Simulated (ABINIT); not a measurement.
## Run report: Cd$_{3}$Bi, positron calculation (part 1 of 2)

System: Cd$_{3}$Bi (I4/mmm, 4 atoms in the cell).
Method: Kohn-Sham DFT of a periodic cell, LDA-Teter, JTH PAW LDA v2.0 sp, no spin polarisation (ABINIT 10.8.3).

The structure derives from a Materials Project entry. The geometry was changed: volume scaled by 0.96.

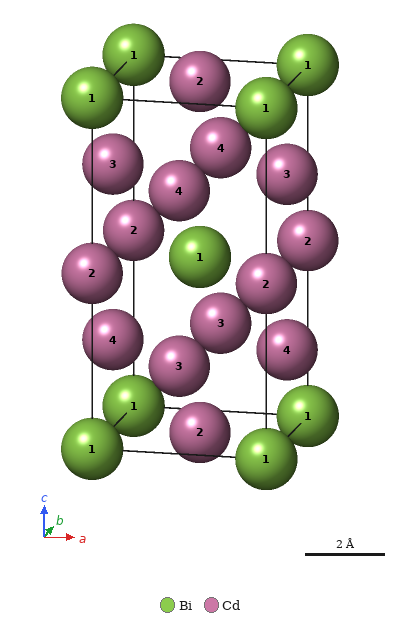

Fig. 1: The input geometry (spheres-only view of the cell 2 times as large as that of the calculation, set on its symmetry axes, seen slightly off an axis; atoms are numbered from 1 in the order of the input). An atom can appear more than once, as a periodic image.

**The input**
```
# Datasets
ndtset 2

# Pseudopotentials
pp_dirpath "./"
pseudos "Bi.LDA_PW-JTH_sp.xml, Cd.LDA_PW-JTH.xml"

# Structure
structure "poscar:POSCAR"
natom 4
chkprim 0
chksymtnons 0
tolsym 1.0e-6

# Plane-wave basis
ecut 16.0
pawecutdg 32.0

# Exchange and correlation
ixc 1

# SCF cycle
nstep 80
nnsclo 2

# Output
iomode 3
prteig 0
prtebands 0
prtwf 0

# Dataset 1: electrons
kptopt1 1
ngkpt1 3 3 3
nshiftk1 1
shiftk1 0.0 0.0 0.0
nband1 25
occopt1 3
tsmear1 0.1 eV
tolvrs1 1.0e-10
prtden1 1

# Dataset 2: positron in the electrons' density
positron2 1
ixcpositron2 3
getden2 1
kptopt2 0
nkpt2 1
kpt2 0.0 0.0 0.0
nband2 1
occopt2 2
occ2 1.0
posocc2 1.0
toldfe2 1.0e-7
nline2 10
nnsclo2 2
optforces2 0
optstress2 0
prtden2 0
```

**File POSCAR**
```
Cd3Bi
1.0
   -2.2815288854      2.2815288854      4.6161828496
    2.2815288854     -2.2815288854      4.6161828496
    2.2815288854      2.2815288854     -4.6161828496
Bi Cd
1 3
Direct
    0.0000000000      0.0000000000      0.0000000000  Bi
    0.5000000000      0.5000000000      0.0000000000  Cd
    0.2500000000      0.7500000000      0.5000000000  Cd
    0.7500000000      0.2500000000      0.5000000000  Cd
```

Run on 1 thread of Arm Neoverse V2, 112 GiB of memory available, shared host.

Run as:
```bash
abinit run.abi > log 2>&1
```

**The program's output**
```
.Version 10.8.3 of ABINIT
 DATASET    1 : space group I4/m m m (#139); Bravais tI (body-center tetrag.)
================================================================================
 Values of the parameters that define the memory need for DATASET  1.
     intxc =       0    ionmov =       0      iscf =      17    lmnmax =      18
     lnmax =       6     mgfft =      40  mpssoang =       3    mqgrid =    3001
     natom =       4  nloc_mem =       2    nspden =       1   nspinor =       1
    nsppol =       1      nsym =      16    n1xccc =       1    ntypat =       2
    occopt =       3   xclevel =       1
       mpw =        1996          nfft =       64000          nkpt =           6
 PAW method is used; the additional fine FFT grid is defined by:
   mgfftf=        60    nfftf =    216000
================================================================================
================================================================================

 DATASET    2 : space group I4/m m m (#139); Bravais tI (body-center tetrag.)
================================================================================
 Values of the parameters that define the memory need for DATASET  2.
     intxc =       0    ionmov =       0      iscf =      17    lmnmax =      18
     lnmax =       6     mgfft =      40  mpssoang =       3    mqgrid =    3001
     natom =       4  nloc_mem =       2    nspden =       1   nspinor =       1
    nsppol =       1      nsym =      16    n1xccc =       1    ntypat =       2
    occopt =       2   xclevel =       1
       mpw =         996          nfft =       64000          nkpt =           1
 PAW method is used; the additional fine FFT grid is defined by:
   mgfftf=        60    nfftf =    216000
================================================================================
================================================================================

--------------------------------------------------------------------------------
------------- Echo of variables that govern the present computation ------------
--------------------------------------------------------------------------------
 -outvars: echo values of preprocessed input variables --------
            acell      1.0000000000E+00  1.0000000000E+00  1.0000000000E+00 Bohr
              amu      2.08980370E+02  1.12411000E+02
          chkprim           0
      chksymtnons           0
             ecut      1.60000000E+01 Hartree
           getden1          0
           getden2          1
      ixcpositron1          1
      ixcpositron2          3
           jdtset        1    2
           kptopt1          1
           kptopt2          0
         kptrlatt        3    0    0      0    3    0      0    0    3
          kptrlen1     2.58687885E+01
          kptrlen2     3.00000000E+01
            natom           4
            nband1         25
            nband2          1
           ndtset           2
            ngfft          40      40      40
          ngfftdg          60      60      60
             nkpt1          6
             nkpt2          1
            nline1          4
            nline2         10
           nnsclo           2
            nstep          80
             nsym          16
           ntypat           2
           occopt1          3
           occopt2          2
        optforces1          2
        optforces2          0
        optstress1          1
        optstress2          0
        pawecutdg      3.20000000E+01 Hartree
         positron1          0
         positron2          1
           prtden1          1
           prtden2          0
        prtebands           0
           prteig           0
            prtwf           0
            rprim     -4.3114647418E+00  4.3114647418E+00  8.7233213329E+00
                       4.3114647418E+00 -4.3114647418E+00  8.7233213329E+00
                       4.3114647418E+00  4.3114647418E+00 -8.7233213329E+00
           shiftk1     0.00000000E+00  0.00000000E+00  0.00000000E+00
           shiftk2     5.00000000E-01  5.00000000E-01  5.00000000E-01
          spgroup         139
           toldfe1     0.00000000E+00 Hartree
           toldfe2     1.00000000E-07 Hartree
           tolsym      1.00000000E-06
           tolvrs1     1.00000000E-10
           tolvrs2     0.00000000E+00
           tsmear1     3.67493222E-03 Hartree
           tsmear2     1.00000000E-02 Hartree
            typat      1  2  2  2
           useylm           1
           xangst      0.0000000000E+00  0.0000000000E+00  0.0000000000E+00
                       4.2606051413E-17  4.2606051413E-17  4.6161828496E+00
                       2.2815288854E+00  1.0835159431E-16  2.3080914248E+00
                       1.0835159431E-16  2.2815288854E+00  2.3080914248E+00
            xcart      0.0000000000E+00  0.0000000000E+00  0.0000000000E+00
                       8.0513768477E-17  8.0513768477E-17  8.7233213329E+00
                       4.3114647418E+00  2.0475483854E-16  4.3616606664E+00
                       2.0475483854E-16  4.3114647418E+00  4.3616606664E+00
             xred      0.0000000000E+00  0.0000000000E+00  0.0000000000E+00
                       5.0000000000E-01  5.0000000000E-01  1.8674342318E-17
                       2.5000000000E-01  7.5000000000E-01  5.0000000000E-01
                       7.5000000000E-01  2.5000000000E-01  5.0000000000E-01
            znucl       83.00000   48.00000

================================================================================

 chkinp: Checking input parameters for consistency, jdtset=   1.

 chkinp: Checking input parameters for consistency, jdtset=   2.

================================================================================
== DATASET  1 ==================================================================

--- !DatasetInfo
iteration_state: {dtset: 1, }
dimensions: {natom: 4, nkpt: 6, mband: 25, nsppol: 1, nspinor: 1, nspden: 1, mpw: 1996, }
cutoff_energies: {ecut:  16.0, pawecutdg:  32.0, }
electrons: {nelect:   4.10000000E+01, charge:   0.00000000E+00, occopt:   3.00000000E+00, tsmear:   3.67493222E-03, }
meta: {optdriver: 0, ionmov: 0, optcell: 0, iscf: 17, paral_kgb: 0, }
...

 Exchange-correlation functional for the present dataset will be:
  LDA: new Teter (4/93) with spin-polarized option - ixc=1
  S. Goedecker, M. Teter, J. Huetter, PRB 54, 1703 (1996)

 Real(R)+Recip(G) space primitive vectors, cartesian coordinates (Bohr,Bohr^-1):
 R(1)= -4.3114647  4.3114647  8.7233213  G(1)=  0.0000000  0.1159699  0.0573176
 R(2)=  4.3114647 -4.3114647  8.7233213  G(2)=  0.1159699  0.0000000  0.0573176
 R(3)=  4.3114647  4.3114647 -8.7233213  G(3)=  0.1159699  0.1159699  0.0000000
 Unit cell volume ucvol=  6.4862180E+02 bohr^3
 Angles (23,13,12)=  1.32205461E+02  1.32205461E+02  6.99047172E+01 degrees

 Coarse grid specifications (used for wave-functions):

 getcut: wavevector=  0.0000  0.0000  0.0000  ngfft=  40  40  40
         ecut(hartree)=     16.000   => boxcut(ratio)=   2.08926

 Fine grid specifications (used for densities):

 getcut: wavevector=  0.0000  0.0000  0.0000  ngfft=  60  60  60
         ecut(hartree)=     32.000   => boxcut(ratio)=   2.21397

 getcut : COMMENT -
  Note that boxcut > 2.2 ; recall that boxcut=Gcut(box)/Gcut(sphere) = 2
  is sufficient for exact treatment of convolution.
  Such a large boxcut is a waste : you could raise ecut
  e.g. ecut=   39.213404 Hartrees makes boxcut=2

--- Pseudopotential description ------------------------------------------------
- pspini: atom type   1  psp file is ./Bi.LDA_PW-JTH_sp.xml
 Pseudopotential format is: paw10
 basis_size (lnmax)=  4 (lmn_size=  8), orbitals=   0   0   1   1
 Spheres core radius: rc_sph= 2.90574018
 Shapefunction is SIN type: shapef(r)=[sin(pi*r/rshp)/(pi*r/rshp)]**2
 Radius for shape functions =  2.20555141
 Compensation charge density is not taken into account in XC energy/potential

- pspini: atom type   2  psp file is ./Cd.LDA_PW-JTH.xml
 Pseudopotential format is: paw10
 basis_size (lnmax)=  6 (lmn_size= 18), orbitals=   0   0   1   1   2   2
 Spheres core radius: rc_sph= 2.50233826
 Shapefunction is BESSEL type: shapef(r,l)=aa(1,l)*jl(q(1,l)*r)+aa(2,l)*jl(q(2,l)*r)
 Radius for shape functions =  2.31074885
 Compensation charge density is not taken into account in XC energy/potential

   7.46125248E+03                                ecore*ucvol(ha*bohr**3)
--------------------------------------------------------------------------------

================================================================================

--- !BeginCycle
iteration_state: {dtset: 1, }
solver: {iscf: 17, nstep: 80, nline: 4, wfoptalg: 10, }
tolerances: {tolvrs: 1.00E-10, }
...

     iter   Etot(hartree)      deltaE(h)  residm     nres2
 ETOT  1  -148.54703599749    -1.485E+02 1.863E-01 3.835E+00
 ETOT  2  -148.80241585861    -2.554E-01 1.740E-03 9.746E-01
 ETOT  3  -148.80121034515     1.206E-03 9.276E-04 1.193E-01
 ETOT  4  -148.80140090302    -1.906E-04 4.673E-04 1.606E-02
 ETOT  5  -148.80141547049    -1.457E-05 1.731E-04 1.924E-04
 ETOT  6  -148.80142455739    -9.087E-06 5.851E-05 4.955E-05
 ETOT  7  -148.80142607951    -1.522E-06 2.075E-05 3.499E-06
 ETOT  8  -148.80142643855    -3.590E-07 8.684E-06 9.864E-07
 ETOT  9  -148.80142653722    -9.867E-08 4.313E-06 1.535E-07
 ETOT 10  -148.80142656447    -2.725E-08 2.169E-06 1.971E-08
 ETOT 11  -148.80142657250    -8.026E-09 1.295E-06 1.148E-09
 ETOT 12  -148.80142657490    -2.400E-09 8.850E-07 6.922E-10
 ETOT 13  -148.80142657562    -7.261E-10 6.076E-07 1.199E-10
 ETOT 14  -148.80142657585    -2.237E-10 4.185E-07 2.365E-12

 At SCF step   14       nres2   =  2.36E-12 < tolvrs=  1.00E-10 =>converged.

 Cartesian components of stress tensor (hartree/bohr^3)
  sigma(1 1)=  4.98099880E-06  sigma(3 2)=  0.00000000E+00
  sigma(2 2)=  4.98099880E-06  sigma(3 1)=  0.00000000E+00
  sigma(3 3)=  2.41150148E-04  sigma(2 1)=  0.00000000E+00

--- !ResultsGS
iteration_state: {dtset: 1, }
comment   : Summary of ground state results
lattice_vectors:
- [ -4.3114647,   4.3114647,   8.7233213, ]
- [  4.3114647,  -4.3114647,   8.7233213, ]
- [  4.3114647,   4.3114647,  -8.7233213, ]
lattice_lengths: [  10.64302,   10.64302,   10.64302, ]
lattice_angles: [132.205, 132.205,  69.905, ] # degrees, (23, 13, 12)
lattice_volume:   6.4862180E+02
convergence: {deltae: -2.237E-10, res2:  2.365E-12, residm:  4.185E-07, diffor: null, }
etotal    :  -1.48801427E+02
entropy   :   0.00000000E+00
fermie    :   1.05695129E-01
cartesian_stress_tensor: # hartree/bohr^3
- [  4.98099880E-06,   0.00000000E+00,   0.00000000E+00, ]
- [  0.00000000E+00,   4.98099880E-06,   0.00000000E+00, ]
- [  0.00000000E+00,   0.00000000E+00,   2.41150148E-04, ]
pressure_GPa:  -2.4627E+00
xred      :
- [  0.0000E+00,   0.0000E+00,   0.0000E+00, Bi]
- [  5.0000E-01,   5.0000E-01,   1.8674E-17, Cd]
- [  2.5000E-01,   7.5000E-01,   5.0000E-01, Cd]
- [  7.5000E-01,   2.5000E-01,   5.0000E-01, Cd]
cartesian_forces: # hartree/bohr
- [ -4.57420478E-32,  -6.86130717E-32,   1.46950791E-31, ]
- [ -4.57420478E-32,  -6.86130717E-32,   1.46950791E-31, ]
- [  1.37226143E-31,   2.28710239E-32,  -1.69558605E-31, ]
- [ -4.57420478E-32,   1.14355119E-31,  -1.24342977E-31, ]
force_length_stats: {min:   1.68507043E-31, max:   2.19326740E-31, mean:   1.82839209E-31, }
...

 Integrated electronic density in atomic spheres:
 ------------------------------------------------
 Atom  Sphere_radius  Integrated_density
    1        2.90574          3.59300921
    2        2.50234         10.43830089
    3        2.50234         10.41634979
    4        2.50234         10.41634979

================================================================================

 ----iterations are completed or convergence reached----

 Mean square residual over all n,k,spin=   67.013E-10; max=  41.849E-08
 reduced coordinates (array xred) for    4 atoms
       0.000000000000      0.000000000000      0.000000000000
       0.500000000000      0.500000000000      0.000000000000
       0.250000000000      0.750000000000      0.500000000000
       0.750000000000      0.250000000000      0.500000000000
 rms dE/dt=  2.1118E-30; max dE/dt=  3.1554E-30; dE/dt below (all hartree)
    1       0.000000000000      0.000000000000      0.000000000000
    2       0.000000000000      0.000000000000      0.000000000000
    3       0.000000000000      0.000000000000     -0.000000000000
    4       0.000000000000      0.000000000000     -0.000000000000

 cartesian coordinates (angstrom) at end:
    1      0.00000000000000     0.00000000000000     0.00000000000000
    2      0.00000000000000     0.00000000000000     4.61618284960000
    3      2.28152888540000     0.00000000000000     2.30809142480000
    4      0.00000000000000     2.28152888540000     2.30809142480000

 cartesian forces (hartree/bohr) at end:
    1     -0.00000000000000    -0.00000000000000     0.00000000000000
    2     -0.00000000000000    -0.00000000000000     0.00000000000000
    3      0.00000000000000     0.00000000000000    -0.00000000000000
    4     -0.00000000000000     0.00000000000000    -0.00000000000000
 frms,max,avg= 1.0627169E-31 1.6955861E-31   0.000E+00  0.000E+00  0.000E+00 h/b
```

Run time: the ABINIT run behind this (4 atoms in its input) took 28 s (wall time) on one thread of Arm Neoverse V2. The machine was shared with other jobs.
